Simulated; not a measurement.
# ¹⁷O MAS NMR of Li₂O at two fields

Li₂O in the trigonal space group R3̄m. The field gradients at the nuclei come from a PBE calculation by the program. ¹⁷O has spin 5/2. Drawn is its central transition under fast spinning, to second order in the quadrupolar coupling, with 0.25 ppm of broadening; dotted lines mark the isotropic shift.

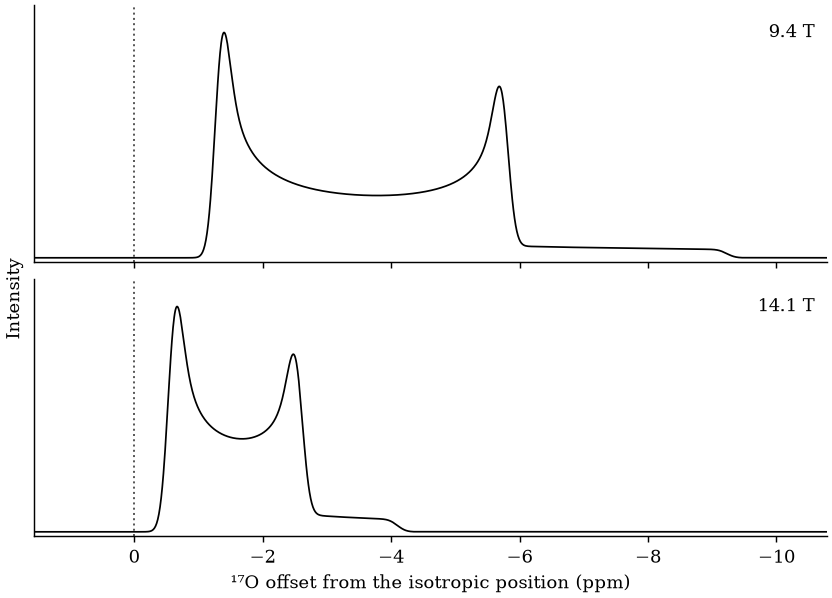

| site | neighbours | atoms in the computed cell | C_Q (MHz) | η |
| --- | --- | --- | --- | --- |
| O | eight Li at 1.97 to 2.20 Å | 1 | 1.35 | 0.00 |

The steps and horns of the line aren't separate sites; they belong to crystallites turned differently against the field. The second-order effect pulls the line to the right of its isotropic position, the centre of gravity of O by 3.7 ppm at 9.4 T and by 1.6 ppm at 14.1 T. In ppm it falls with the square of the field, so the width shrinks by the same factor, 2.2. Li₂O normally takes another structure (Fm3̄m).

Measured cost: 0.38 s on 2 threads of Arm Neoverse V2, shared host (SCF and fields at the nuclei, PBE, Li2O, 3 atoms, k-mesh 6×6×6, cutoff 420 eV).
